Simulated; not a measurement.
# Run report: MnHg, single-point calculation

The run: single-point calculation of MnHg (2 atoms in the cell). Method and program: DFT, LDA, PAW with the program's default frozen-core files, scalar-relativistic.

The structure derives from an entry of the Crystallography Open Database. It belongs to a series of runs on one base structure; here: spiral at q = 0, PAW files. Figures and captions count atoms from 1; the log counts them from 0 in places.

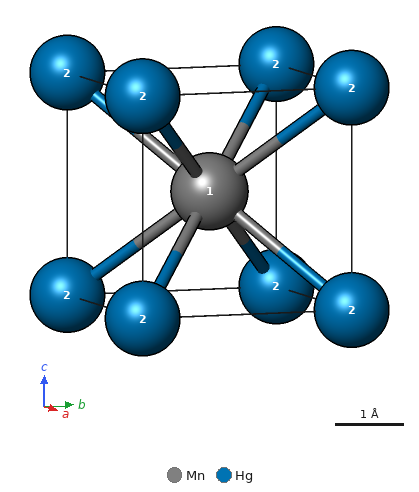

*The structure as given in the input (ball-and-stick view of the cell of the calculation, seen slightly off an axis; atoms are numbered from 1 in the order of the input). An atom can appear more than once, as a periodic image.*

The input:
```yaml
crystal:
  lattice:
    - [3.288, 0.0, 0.0]
    - [0.0, 3.288, 0.0]
    - [0.0, 0.0, 3.313]
  atoms:
    - { symbol: Mn, position: [0.5, 0.5, 0.5], spin: 3.7, spin_axis: [1.0, 0.0, 0.0] }
    - { symbol: Hg, position: [0.0, 0.0, 0.0] }
magnetization:
  noncollinear: true
  spin_spiral: { q: [0.0, 0.0, 0.0] }
kpoints:
  mp_grid: { grid: [12, 12, 12] }
scf:
  occupations: { method: fermi_dirac, width: 0.05 }
  lower_state_search: "off"
hamiltonian:
  xc: lda
  pseudopotentials: { kind: paw }
output:
  eigenvalues: false
```

Hardware: 2 threads of Intel Xeon @ 2.90GHz (Ice Lake), 32 GiB of memory available, shared host.

Launched with:
```bash
dft run input.yaml --threads 2 --pin off --max-ram 5120MiB --backend cpu --events-out ev --progress --plain --runs-dir out
```

What the program printed:
```
settings of this run that can trade accuracy for cost: output.eigenvalues: false. Do not mix this run's numbers with those of runs without the same settings; the input reference describes each key
Engine: dft, x86_64-unknown-linux-gnu
Pseudopotentials: kind: paw
Pseudopotential: Mn, paw, valence charge 15, recommended cutoff 420 eV (normal), Mn.paw
Pseudopotential: Hg, paw, valence charge 20, recommended cutoff 420 eV (normal), Hg.paw
Functional definition: SPW92
  exchange = slater_x
  correlation = pw_c
Crystal: 2 atoms, lattice volume = 35.817 Å³
Basis set: ecut = 420 eV, 739 PW (Γ)
Bands: 44, of which v1, the nominal top of the filled ones, is band 35 counted from 1 (34 counted from 0)
Symmetry: 16 space group operations
k-points: 196 of 1728
Spin spiral: q = (0, 0, 0) of the reciprocal vectors; moments are told in the frame that turns with it, a site's in that at the site
Non-local potential: Mn, projectors of the file, l = 0: 3, l = 1: 2, l = 2: 3, l = 3: 1
Non-local potential: Hg, projectors of the file, l = 0: 3, l = 1: 2, l = 2: 2, l = 3: 1
PAW form: soft (Blöchl's): semilocal exchange-correlation on the pseudo side does not see the compensation charge
PAW frozen core: Mn, regenerated for the run's functional, and the local potential with it (the file was generated under x = pbe(κ = 0.804, μ = 0.2195149727645171), c = pbe(β = 0.06672455060314922))
PAW frozen core: Hg, regenerated for the run's functional, and the local potential with it (the file was generated under x = pbe(κ = 0.804, μ = 0.2195149727645171), c = pbe(β = 0.06672455060314922))
PAW one-centre angular grid: Mn, 590 points (default); XC on 64 Gauss nodes
PAW one-centre angular grid: Hg, 590 points (default); XC on 64 Gauss nodes
Initial density: superposition of atomic densities (chi_scale 0.1, normalization cell)
Starting moments: Σ|m| = 3.7 μB on 1 of 2 sites
Initial wavefunctions: pseudopotential atomic-orbital guess
Functional: x = slater, c = lda
SCF iter   1: F=—  HF=-17363.640917 eV  |F-HF|=—  |Δ(HF+E_count)|=         —  Δρ=1.18e-1  dr2=6.92e0  dr2_m=6.84e-2  ethr=3.10e-3  |M|=3.32e0 ∫|m|=3.44e0 μB  |m|>n=0.0e0 m-floor=0.0e0 τ_xc=4.0e-32  β_m=0.30  ⟨swp⟩=4.6  Hψ=26691  notcnv=0  defer=13
preconditioner: auto → Kerker (q_TF=auto, 2.718 Å⁻¹)  [metal: Δε(μ)=0.003 eV  Ē_g=7.351 eV  σ=0.050 eV  W_gap=0.02  n_scr=18 (ndim 8)  ℏωp=27.0 eV  f_vac=0.000  D(μ)=3.10/eV (n_scr^D=32)]
spin=Noncollinear: Kerker preconditioning applied to the charge; magnetization (m_x, m_y, m_z) channels mix plain (no charge-response kernel on spin).
SCF iter   2: F=—  HF=-17362.856879 eV  |F-HF|=—  |Δ(HF+E_count)|=   7.84e-1  Δρ=3.74e-2  dr2=8.90e-1  dr2_m=3.51e-2  ethr=3.10e-3  |M|=3.55e0 ∫|m|=3.68e0 μB  |m|>n=0.0e0 m-floor=0.0e0 τ_xc=1.6e-26  β_m=1.00  ⟨swp⟩=3.6  Hψ=16414  notcnv=0  defer=262
SCF iter   3: F=—  HF=-17362.735977 eV  |F-HF|=—  |Δ(HF+E_count)|=   1.21e-1  Δρ=2.22e-2  dr2=2.99e-1  dr2_m=1.04e-2  ethr=2.54e-3  |M|=3.62e0 ∫|m|=3.80e0 μB  |m|>n=0.0e0 m-floor=0.0e0 τ_xc=4.9e-25  β_m=1.00  ⟨swp⟩=2.0  Hψ=11512  notcnv=0  defer=273
SCF iter   4: F=—  HF=-17362.634161 eV  |F-HF|=—  |Δ(HF+E_count)|=   1.02e-1  Δρ=9.53e-3  dr2=1.86e-2  dr2_m=5.98e-3  ethr=8.54e-4  |M|=3.68e0 ∫|m|=3.87e0 μB  |m|>n=0.0e0 m-floor=0.0e0 τ_xc=6.0e-25  β_m=1.00  ⟨swp⟩=2.3  Hψ=13588  notcnv=0  defer=273
SCF iter   5: F=—  HF=-17362.643048 eV  |F-HF|=—  |Δ(HF+E_count)|=   8.89e-3  Δρ=4.22e-3  dr2=6.83e-3  dr2_m=9.30e-4  ethr=5.32e-5  |M|=3.71e0 ∫|m|=3.90e0 μB  |m|>n=0.0e0 m-floor=0.0e0 τ_xc=8.3e-25  β_m=1.00  ⟨swp⟩=2.0  Hψ=17768  notcnv=0  defer=275
SCF iter   6: F=—  HF=-17362.650911 eV  |F-HF|=—  |Δ(HF+E_count)|=   7.86e-3  Δρ=1.52e-3  dr2=6.12e-4  dr2_m=9.14e-5  ethr=1.95e-5  |M|=3.71e0 ∫|m|=3.91e0 μB  |m|>n=0.0e0 m-floor=0.0e0 τ_xc=5.0e-25  β_m=0.30  ⟨swp⟩=2.3  Hψ=11553  notcnv=0  defer=275
Mixer restart at iter 6: flushing history
spin-set hold released at iteration 6 (site moments contracting): the magnetisation degrees of freedom join the quasi-Newton model from the next iteration; the mixer history was flushed
SCF iter   7: F=—  HF=-17362.658395 eV  |F-HF|=—  |Δ(HF+E_count)|=   7.48e-3  Δρ=1.46e-3  dr2=2.25e-4  dr2_m=1.75e-4  ethr=1.75e-6  |M|=3.72e0 ∫|m|=3.91e0 μB  |m|>n=0.0e0 m-floor=0.0e0 τ_xc=5.0e-25  β_m=0.65  ⟨swp⟩=2.0  Hψ=9512  notcnv=0  defer=275
SCF iter   8: F=—  HF=-17362.666032 eV  |F-HF|=—  |Δ(HF+E_count)|=   7.64e-3  Δρ=1.13e-3  dr2=1.83e-4  dr2_m=1.05e-4  ethr=6.43e-7  |M|=3.73e0 ∫|m|=3.93e0 μB  |m|>n=0.0e0 m-floor=0.0e0 τ_xc=4.3e-24  β_m=0.71  ⟨swp⟩=2.0  Hψ=16495  notcnv=0  defer=275
SCF iter   9: F=—  HF=-17362.666043 eV  |F-HF|=—  |Δ(HF+E_count)|=   1.05e-5  Δρ=7.68e-4  dr2=1.42e-4  dr2_m=4.31e-5  ethr=5.24e-7  |M|=3.73e0 ∫|m|=3.93e0 μB  |m|>n=0.0e0 m-floor=0.0e0 τ_xc=3.5e-24  β_m=0.73  ⟨swp⟩=2.0  Hψ=14251  notcnv=0  defer=275
SCF iter  10: F=—  HF=-17362.666026 eV  |F-HF|=—  |Δ(HF+E_count)|=   1.72e-5  Δρ=8.36e-5  dr2=3.22e-6  dr2_m=1.46e-7  ethr=4.06e-7  |M|=3.74e0 ∫|m|=3.93e0 μB  |m|>n=0.0e0 m-floor=0.0e0 τ_xc=2.5e-24  β_m=0.78  ⟨swp⟩=2.0  Hψ=12803  notcnv=0  defer=275
SCF iter  11: F=—  HF=-17362.666022 eV  |F-HF|=—  |Δ(HF+E_count)|=   3.25e-6  Δρ=5.19e-5  dr2=1.13e-6  dr2_m=1.34e-8  ethr=9.20e-9  |M|=3.74e0 ∫|m|=3.93e0 μB  |m|>n=0.0e0 m-floor=0.0e0 τ_xc=2.8e-24  β_m=0.89  ⟨swp⟩=1.1  Hψ=8364  notcnv=0  defer=276
iter 12 met the thresholds in force, and the SCF goes on: an eigenvalue changes by 0.73 meV, over its tolerance of 0.50 meV (output.eigenvalues, Limitations)
SCF iter  12: F=-17362.666022 eV  HF=-17362.666022 eV  |F-HF|=1.61e-8  |Δ(HF+E_count)|=   1.71e-7  Δρ=1.16e-5  dr2=3.16e-8  dr2_m=6.91e-10  ethr=2.86e-10  |M|=3.74e0 ∫|m|=3.93e0 μB  |m|>n=0.0e0 m-floor=0.0e0 τ_xc=3.2e-24  β_m=0.94  ⟨swp⟩=1.9  Hψ=21786  notcnv=0
SCF iter  13: F=-17362.666022 eV  HF=-17362.666022 eV  |F-HF|=1.72e-9  |Δ(HF+E_count)|=   2.60e-9  Δρ=3.05e-6  dr2=2.38e-9  dr2_m=3.75e-11  ethr=9.03e-11  |M|=3.74e0 ∫|m|=3.93e0 μB  |m|>n=0.0e0 m-floor=0.0e0 τ_xc=3.2e-24  ⟨swp⟩=1.0  Hψ=18912  notcnv=0
SCF 1 converged in 13 iterations: F = -17362.666022 eV  dr2 = 2.38e-9
  greatest PAW one-centre occupation: 1.001 electrons in one spin orbital (limit 2), on the Mn atom at site 0 (counted from 0), in its partial waves of l = 1
```

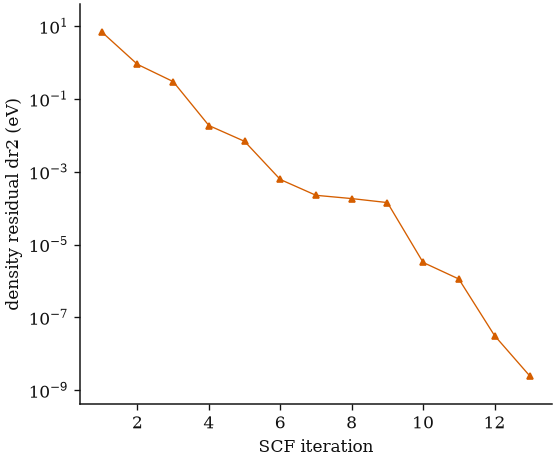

*Convergence of the self-consistent field: density residual dr2 against the SCF iteration.*

The residual falls at every step.

```
SCF converged after 13 iterations
an eigenvalue changed by more than its tolerance at an iteration that met the thresholds in force, so the SCF went on 1 time: the last check found none over its tolerance
Magnetization: |M| = 3.7354 μB,  M = (+3.7354, -0.0000, +0.0000) μB
Absolute magnetization: 3.9352 μB (∫|m|, with the PAW one-centre terms)
  site 0: m = (+3.6886, -0.0000, +0.0000) μB, |m| = 3.6886 μB  (R = 1.18 Å)
  site 1: m = (-0.0244, +0.0000, +0.0000) μB, |m| = 0.0244 μB  (R = 1.18 Å)
Free energy (F): -17362.666022 eV
Harris-Foulkes:  -17362.666022 eV  (|F-HF|=1.72e-9)
Internal energy: -17362.647901 eV  (E = F + TS)
E sigma→0 (E₀):  -17362.656962 eV
Entropy (-TS):   -0.018121 eV (-9.060 meV/atom)
Fermi energy:    16.087816 eV
--- Per-component energies (eV) ---
  E_band       = -594.008195
  E_kinetic    = 905.773958
  E_local      = -4216.402085  (includes V_loc(G=0)·N_el)
  E_nonlocal   = 331.808918
  E_hartree    = 1771.014571
  E_xc         = -330.512940
  E_vxc        = -405.552443  (∫ρ·V_xc dr)
  E_paw        = -10901.068258  (= ΣΔE_a)
  E_vpaw       = -751.665406  (= ΣTr[D̂ρ^β])
  E_aug_tail   = 0.000847  (compensation charges beyond the density's cutoff)
  E_ewald      = -4924.222958
  E_core_change = 0.960046  (= ΣΔE_core)
  E_smearing   = -0.018121  (= −TS)
  E_closure    = -0.000000  (closes the sum)
  Σ components = -17362.666022   (vs F -17362.666022, Δ=0.00e0)
settings of this run that can trade accuracy for cost: output.eigenvalues: false. Do not mix this run's numbers with those of runs without the same settings; the input reference describes each key
```

Summary:

| quantity | value |
| --- | --- |
| outcome | converged |
| space group (tolerance 0.01 Å) | P4/mmm (123) |
| electrons treated | 35 |
| free energy | −17362.6660 eV |
| Fermi energy | 16.088 eV |
| net moment of the cell | 3.74 μB |
| integrated absolute moment | 3.94 μB |
| wall time | 42 s (CPU time 83 s) |
| peak memory | 0.79 GiB |
